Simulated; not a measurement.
# Sc_C in C (Fd-3m), charge −1, part 2 of 2

One charge state (−1) of a substitutional impurity in C (Fd-3m), run in a cell of 128 host atoms with 1 C taken out and 1 Sc put in.

Plane-wave PAW DFT, PBEsol; relaxation and single points of a defect supercell at fixed charge in a uniform background.

So far: Starting point; Relaxation, PBEsol.

## (2) Relaxation, PBEsol (continued)

Level of this step: plane-wave PAW DFT, PBEsol; relaxation of all atoms of a defect supercell at fixed charge in a uniform background; PAW set soft_1.

Relaxation path:

| step | energy less that of the first step (eV) | largest force component (eV/Å) |
| --- | --- | --- |
| 1 | 0.0000 | 14.0277 |
| 2 | -14.1615 | 7.5967 |
| 3 | -19.1446 | 2.0052 |
| 4 | -19.4262 | 1.4649 |
| 5 | -19.5635 | 0.2942 |
| 6 | -19.4695 | 1.1130 |
| 7 | -19.6108 | 0.2094 |
| 8 | -19.5903 | 0.7063 |
| 9 | -19.6175 | 0.1708 |
| 10 | -19.6204 | 0.0655 |
| 11 | -19.6208 | 0.0684 |
| 12 | -19.6210 | 0.0157 |
| 13 | -19.6210 | 0.0158 |

Relaxation steps 6, 8 were tried and not accepted.

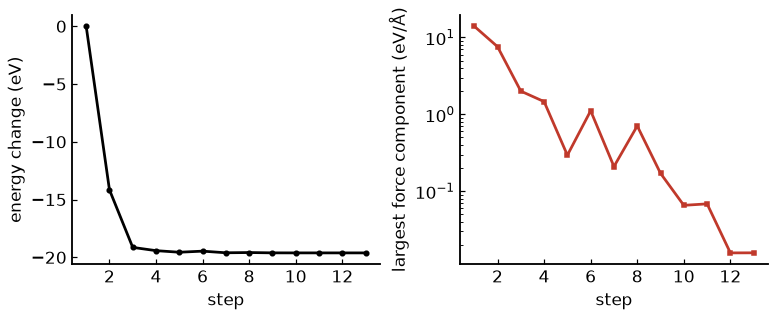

Energy and largest force along the relaxation.

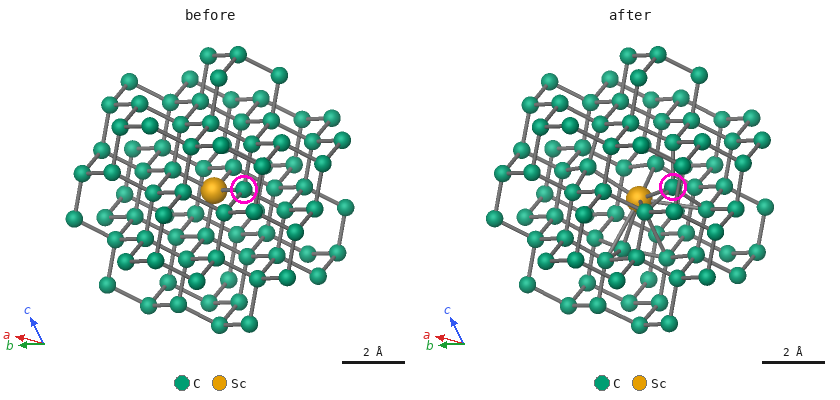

Before and after: the atoms that start within 5 Å of the centre. C54, which moves most, is ringed if it is among them.

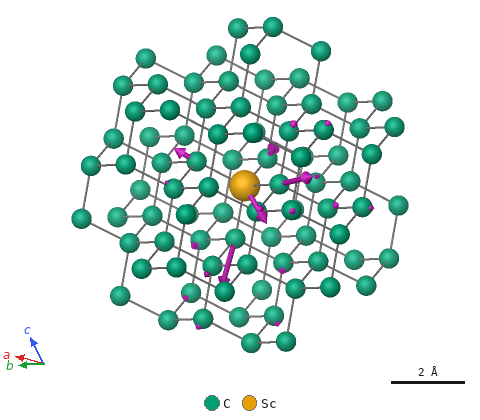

Displacements in the relaxation from the typed sites near the centre, exaggerated; the longest in the cell stands for 0.48 Å.

The atoms that moved most (Å, from the sites as typed, ahead of the random displacement):

| atom | dx | dy | dz | length |
| --- | --- | --- | --- | --- |
| C54 | 0.303 | -0.227 | -0.293 | 0.479 |
| C84 | -0.293 | -0.226 | 0.302 | 0.478 |
| Sc85 | -0.020 | -0.361 | -0.020 | 0.362 |
| C78 | -0.115 | 0.141 | -0.114 | 0.215 |
| C86 | 0.104 | 0.126 | 0.105 | 0.194 |
| C55 | 0.056 | 0.007 | -0.055 | 0.079 |
| C115 | -0.055 | 0.007 | 0.056 | 0.079 |
| C53 | 0.029 | -0.019 | -0.054 | 0.065 |

The largest force component ends at 0.0158 eV/Å, within the tolerance of 0.02 eV/Å. The energy fell by 19.62 eV, counted from the randomly displaced start.

Neighbours of Sc85 at the end:

| atom | distance (Å) |
| --- | --- |
| C84 | 1.839 |
| C54 | 1.840 |
| C78 | 1.966 |
| C86 | 1.986 |
| C83 | 2.311 |
| C53 | 2.311 |
| C61 | 2.340 |
| C91 | 2.341 |

## (3) Levels and charges at this geometry

Defect states can disperse in a cell of this size, so the energy is taken again at a 2×2×2 shifted mesh, on the relaxed structure. This run also reports how far each state near the gap is spread, and the spin density at the nuclei.

The sampling is now a 2×2×2 shifted mesh.

The input, qm1_M2.point/input.yaml:

```yaml
crystal:
  checkpoint: "../qm1_M2.relax.run"
  host: checkpoint
total_charge: -1
basis:
  ecutwfc: 420
  xc_grid: 2
hamiltonian:
  xc: pbesol
  pseudopotentials: { kind: paw, paw: { folder: soft_1 }, xc_functional: pbe }
kpoints:
  mp_grid: { grid: [2, 2, 2], shift: [0.5, 0.5, 0.5] }
magnetization:
  spin_polarized: true
  initial_magnetization: 2
  spin_locking: { lock_magnetization: hard }
scf:
  occupations: { method: fermi_dirac, width: 0.01 }
  max_iter: 60
output:
  forces: true
  eigenvalues: true
  charged_corrections:
    epsilon: 5.87
    static_epsilon: 5.87
    defect_position: [0.5, 0.5, 0.5]
  eigenstates: { localisation: true }
  populations: true
  efg: {}
  band_densities: [{ bands: [v1, v1] }, { bands: [c1, c1] }]
  write_density: true
  write_potential: true
  volumetric_format: npy
checkpoint:
  read: "../qm1_M2.relax.run"
  write: "../qm1_M2.point.run"
  compress: false
  write_wavefunctions: false
  write_every: 100000
```

On the command line:

```sh
$ dft run input.yaml --threads 4 --pin off --max-ram 15073MiB --backend cpu --events-out ev --progress --plain --runs-dir out
```

Numbers of over 12 decimals in the logs are rounded to 6 here.

Log:

```text
[...]
crystal.checkpoint: the structure is that of <dir>, a `relax` run, at its step 13: its result, under pbesol at a charge of -1 e; 128 atoms read, 0 with a starting moment; crystal.structure_sha256 for this input is
[...]
Crystal: 128 atoms, lattice volume = 718.100 Å³
Basis set: ecut = 420 eV, 14163 PW (Γ), exchange–correlation on 144×144×144 points (8 copies of the dense FFT grid, shifted against one another)
Bands: 389, of which v1, the nominal top of the filled ones, is band 260 counted from 1 (259 counted from 0)
Symmetry: 1 space group operations
[...]
k-points: 4 of 8 (time reversal used)
[...]
Starting moments: Σ|m| = 2 μB on 128 of 128 sites; this step starts from the density that it was given
[...]
SCF iter   8: F=-33408.479905 eV  HF=-33408.479905 eV  |F-HF|=8.99e-9  |Δ(HF+E_count)|=   1.70e-9  Δρ=6.76e-7 (↑3.28e-7 ↓6.76e-7)  dr2=1.12e-8  dr2_m=4.80e-10  M=2.000 μB ∫|m|=2.046 μB  ethr=5.19e-12  ⟨swp⟩=7.0  Hψ=12981  notcnv=0
SCF 1 converged in 8 iterations: F = -33408.479905 eV  dr2 = 1.12e-8
[...]
SCF converged after 8 iterations
Stability checked in part: among states of this total moment the steps that led to this state did not find it unstable. No probe was made; neither looks for a lower state of another moment (fixed_total_moment; see scf.lower_state_search)
Magnetization: 2.0000 μB (261.0000 up, 259.0000 down)
Absolute magnetization: 2.0480 μB (∫|ρ↑−ρ↓|, with the PAW one-centre terms)
[...]
Per-site moments (μB) at R_I (Å): [(0.000427603, 0.634413), (0.000951022, 0.633972), (0.0008917, 0.633496), [... 125 left out ...]
Free energy (F): -33408.479905 eV
[...]
Internal energy: -33408.479139 eV  (E = F + TS)
E sigma→0 (E₀):  -33408.479522 eV
Entropy (-TS):   -0.000766 eV (-0.006 meV/atom)
Fermi energy:    16.726305 (↑ 17.964223, ↓ 15.149092) eV
[...]
--- Forces (eV/Å), atoms counted from 1 ---
  atom   1  C      0.03076751     0.03093627     0.03134601
  atom   2  C     -0.00375730    -0.05320711    -0.00288531
  [... 51 atoms left out ...]
  atom  54  C     -0.27021625     0.03036704     0.07177645
  [... 22 atoms left out ...]
  atom  77  C      0.03760733     0.10507788     0.03643867
  atom  78  C     -0.02171347    -0.11023247    -0.02576674
  atom  79  C      0.01478608     0.07019195     0.02117767
  [... 4 atoms left out ...]
  atom  84  C      0.05793687     0.01239821    -0.25802555
  atom  85  Sc     0.16465027     0.02689306     0.13930106
  atom  86  C     -0.08125134    -0.10658377    -0.08288270
  atom  87  C      0.06063017     0.07063368    -0.04582219
  [... 5 atoms left out ...]
  atom  93  C      0.04314335    -0.04302979     0.04142767
  [... 23 atoms left out ...]
  atom 117  C     -0.04442186     0.06392250     0.05644329
  [... 11 atoms left out ...]
  max |Σ_I F_I| component: 1.34e-4 eV/Å
--- PAW observables at the nuclei: V_zz in 10²¹ V/m², potentials from the cell's mean, atoms counted from 1 ---
  [... 106 lines on atoms farther from the defect left out ...]
  atom  54  C  V_zz =    -3.976060   η = 0.2129   by run symmetry: allowed
            electrostatic potential = -421.153719 V   contact ρ = 860.298611 e/Å³   contact ρ_s (e/Å³): all electrons +0.207202, valence +0.485284
  [... 44 lines on atoms farther from the defect left out ...]
  atom  77  C  V_zz =    -0.945850   η = 0.3984   by run symmetry: allowed
[...]
atom  78  C  V_zz =    -5.627189   η = 0.0589   by run symmetry: allowed
[...]
atom  79  C  V_zz =    -0.828592   η = 0.3219   by run symmetry: allowed
[...]
atom  84  C  V_zz =    -3.984583   η = 0.2132   by run symmetry: allowed
[...]
atom  85  Sc V_zz =    -3.329070   η = 0.6184   by run symmetry: allowed
[...]
atom  86  C  V_zz =    -5.512661   η = 0.0486   by run symmetry: allowed
[...]
atom  87  C  V_zz =    -0.835351   η = 0.3027   by run symmetry: allowed
[...]
atom  93  C  V_zz =    -0.960895   η = 0.3675   by run symmetry: allowed
[...]
atom 117  C  V_zz =    -0.835146   η = 0.3020   by run symmetry: allowed
[...]
--- Charged-cell corrections in eV (Makov–Payne, q = -1.000 e, ε = 5.870) ---
[...]
E_corr1          = +0.395605  (monopole, q²α_M/2εL)
[...]
--- Band table (eV; the first three rows and the last of 8) ---
[...]
[... further k-points left out ...]
--- Löwdin populations: 128 sites ---
  site symbol       q [e]    m [muB]
     0      C      3.9926     0.0010
     1      C      3.9930     0.0024
  [... 51 atoms left out ...]
    53      C      4.0869     0.3154
  [... 22 atoms left out ...]
    76      C      3.9953     0.0210
    77      C      4.2320     0.0027
    78      C      3.9785     0.0064
  [... 4 atoms left out ...]
    83      C      4.0870     0.3143
    84     Sc     10.5593     0.5154
    85      C      4.2401    -0.0004
    86      C      3.9779     0.0053
  [... 5 atoms left out ...]
    92      C      3.9957     0.0215
  [... 23 atoms left out ...]
   116      C      3.9779     0.0053
  [... 11 atoms left out ...]
  spilling = 0.003426 (of n_electrons = 520.000000)
--- Band densities, each state counted as filled ---
  window                                       electrons  max residual (eV)  cut levels
  bands: [v1, v1]                    1.000000 + 1.000000             3.7e-4           0
  bands: [c1, c1]                    1.000000 + 1.000000             4.2e-4           0
```

Run time: 4.4 min. Hardware: 4 threads of Arm Neoverse V2, shared host; peak memory 5.7 GiB; 16 min of CPU time.

Under PBEsol at a 2×2×2 shifted mesh the largest force component on this structure is 0.27 eV/Å, so it isn't at rest in these settings.

States next to the filling edge at the first k-point, on the run's own zero (eigenstates.tsv). The participation number counts the atoms that a state is spread over, of 128; bands count from 0.

| spin | band | energy (eV) | occupation | participation | largest share on | share |
| --- | --- | --- | --- | --- | --- | --- |
| down | 253 | 12.826 | 1.00 | 115.0 | C86 | 0.02 |
| down | 254 | 13.266 | 1.00 | 108.3 | C78 | 0.02 |
| down | 255 | 13.359 | 1.00 | 118.9 | C36 | 0.01 |
| down | 256 | 13.815 | 1.00 | 12.2 | C84 | 0.16 |
| down | 257 | 14.441 | 1.00 | 11.3 | C86 | 0.22 |
| down | 258 | 14.679 | 1.00 | 8.4 | C78 | 0.24 |
| down | 259 | 15.642 | 0.00 | 8.2 | C54 | 0.22 |
| down | 260 | 18.065 | 0.00 | 64.1 | Sc85 | 0.09 |
| down | 261 | 18.104 | 0.00 | 61.9 | Sc85 | 0.09 |
| down | 262 | 18.200 | 0.00 | 96.1 | Sc85 | 0.05 |
| down | 263 | 18.243 | 0.00 | 116.4 | C35 | 0.01 |
| up | 255 | 13.329 | 1.00 | 116.3 | C54 | 0.01 |
| up | 256 | 13.438 | 1.00 | 20.9 | C54 | 0.12 |
| up | 257 | 14.294 | 1.00 | 10.7 | C86 | 0.22 |
| up | 258 | 14.606 | 1.00 | 8.2 | C78 | 0.22 |
| up | 259 | 15.049 | 1.00 | 8.6 | C54 | 0.21 |
| up | 260 | 17.856 | 1.00 | 11.0 | Sc85 | 0.29 |
| up | 261 | 18.022 | 0.00 | 34.3 | Sc85 | 0.15 |
| up | 262 | 18.121 | 0.00 | 88.9 | Sc85 | 0.05 |
| up | 263 | 18.216 | 0.00 | 116.3 | C35 | 0.01 |
| up | 264 | 18.255 | 0.00 | 118.1 | Sc85 | 0.02 |
| up | 265 | 18.347 | 0.00 | 93.4 | Sc85 | 0.06 |

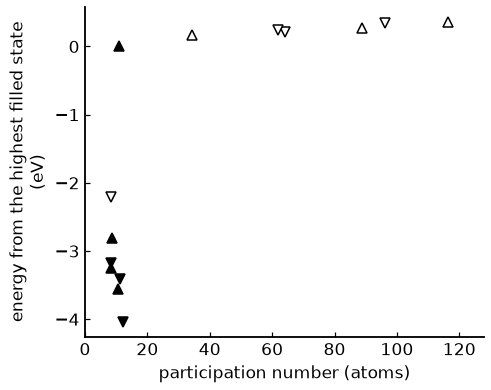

States next to the filling edge at the first k-point: energy against spread. Filled marks are occupied, open marks empty; triangles up and down are the spins.

Under PBEsol at the first k-point of a 2×2×2 shifted mesh, the highest filled state is spin up, spread over 11 of 128 atoms, and the lowest empty one, 2.21 eV below it, is spin down, spread over 8 of 128 atoms.

Löwdin populations of the atoms near the centre, and their excess over far atoms of the same element, which can also hold differences between inequivalent host sites (the log counts sites from 0):

| atom | distance from the centre (Å) | electrons | excess |
| --- | --- | --- | --- |
| Sc85 | 0.36 | 10.559 | - |
| C86 | 1.73 | 4.240 | 0.247 |
| C78 | 1.75 | 4.232 | 0.238 |
| C84 | 2.01 | 4.087 | 0.093 |
| C54 | 2.01 | 4.087 | 0.093 |
| C93 | 2.53 | 3.996 | 0.002 |
| C87 | 2.53 | 3.978 | -0.016 |
| C117 | 2.53 | 3.978 | -0.016 |

The largest moments in the atoms' spheres: Sc85 0.25, C54 0.15, C84 0.15, C30 0.02, C90 0.02, C22 0.02 μB.

Isotropic hyperfine couplings from the contact spin densities (Fermi contact term with core polarisation, no dipolar part), the largest:

| atom | isotope | distance from the centre (Å) | contact spin density (e/Å³) | A (MHz) |
| --- | --- | --- | --- | --- |
| C93 | 13C | 2.53 | 0.399 | 33.3 |
| C77 | 13C | 2.53 | 0.385 | 32.1 |
| C82 | 13C | 3.92 | 0.247 | 20.6 |
| C22 | 13C | 3.92 | 0.247 | 20.6 |
| C30 | 13C | 3.92 | 0.246 | 20.5 |
| C90 | 13C | 3.92 | 0.246 | 20.5 |
| C46 | 13C | 2.95 | 0.241 | 20.0 |
| C76 | 13C | 2.95 | 0.240 | 20.0 |
| C62 | 13C | 2.95 | 0.231 | 19.3 |
| C92 | 13C | 2.95 | 0.231 | 19.2 |

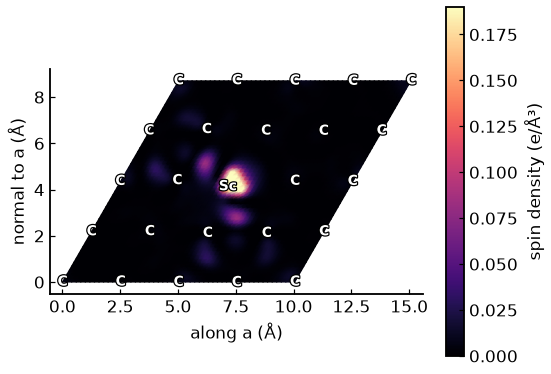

Spin density in the ac plane at fractional y = 0.500, through the centre, with atoms of C and Sc within 0.45 Å of it.

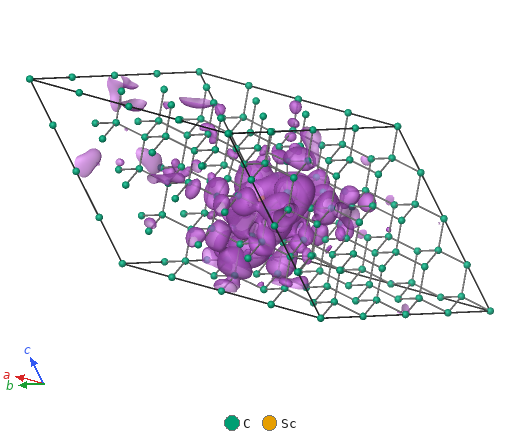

Surface of spin density = 0.0049 e/Å³, which holds about 70 % of the integral of its size. Bonds to atoms that aren't drawn are left out.

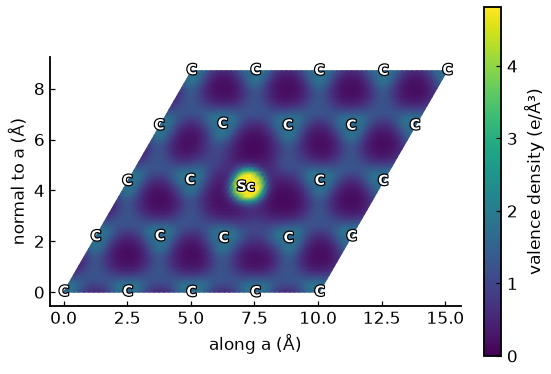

Valence density in the ac plane at fractional y = 0.500, through the centre, with atoms of C and Sc within 0.45 Å of it. It is the smooth field of the valence electrons, not physical close to the nuclei.

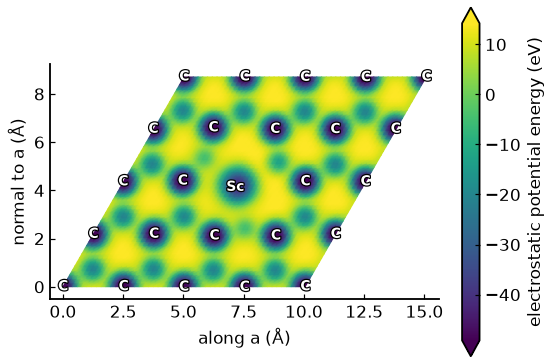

Electrostatic potential energy in the ac plane at fractional y = 0.500, through the centre, with atoms of C and Sc within 0.45 Å of it. With pseudopotentials it is smooth inside the atoms' cores, unlike the true potential.

From the caveats of place-levels on the PBEsol run of this state at a 2×2×2 shifted mesh, each cut to its opening words:

- charge −1 (2 μB): it parts from the run at its places by a charge that spreads by about 1.9 Å along one vector (1.4 Å or more is wide), by its potential at epsilon 5.87, taken [...]
- charge −1 (2 μB): its moments are held at its close (magnetization.spin_locking), by a field of 1.217 eV a Bohr magneton, and its energy and levels are of the state that this [...]

## (4) What came out

```yaml
charge: −1
total_moment: 2.00 μB, locked in the input
energy_over_the_lowest_state_of_this_charge_uncorrected: 2.74 eV
energy_gained_in_the_first_finished_relaxation_of_this_state_as_set_up: 19.62 eV, from the randomly displaced start
largest_displacement_from_the_ideal_sites: 0.48 Å
neighbours_of_sc85: C 1.84, C 1.84, C 1.97, C 1.99, C 2.31, C 2.31, C 2.34, C 2.34 Å
correction_by_place_levels_image_charge_and_alignment_pbesol: 0.10 eV
move_of_sc85_off_its_site: 0.36 Å
highest_filled_state_at_the_first_k_point: spin up, spread over 11 of 128 atoms
lowest_empty_state_at_the_first_k_point: 2.21 eV below it, spin down, spread over 8 of 128 atoms
```

In words: At charge −1 the cell relaxes by 19.62 eV from its start (a figure that depends in part on that start) in its first finished relaxation; after the last one (PBEsol) atoms stand up to 0.48 Å from the ideal sites; at the first k-point the highest filled state is spread over 11 of 128 atoms and the lowest empty one lies 2.21 eV below it. place-levels (PBEsol) holds charge −1 at 0 μB (lowest) and 2 μB (2.70 eV over the lowest), and puts (0/−1) at 1.71 eV above the valence top, with a gap of 4.02 eV. Another run of this charge, with another spin or start, lies 2.74 eV lower under PBEsol at a 2×2×2 shifted mesh, so this is not the ground state. The energy fell by 19.621 eV from the randomly displaced start; against the sites as typed, C54 ends farthest off, by 0.48 Å. What this leaves open: PBEsol makes the gap too small and tends to spread out bound carriers; force components of up to 0.27 eV/Å remain in a run at the final settings.

[Logs are printed without paths, hosts, clocks, repeated set-up lines and the standing remarks that a program may print on its own settings, such as how far it seeks lower states.]

[Hosts, paths, dates, database ids (printed as entryN), source tags and the programs' standing remarks are cut or masked in the printed files.]

[A defect's name tells the site on which it was built; relaxed atoms can leave that site.]

[For some hosts the program warned that the k-mesh of the response run may be too coarse for force constants and the static dielectric constant; such warnings are not shown here.]
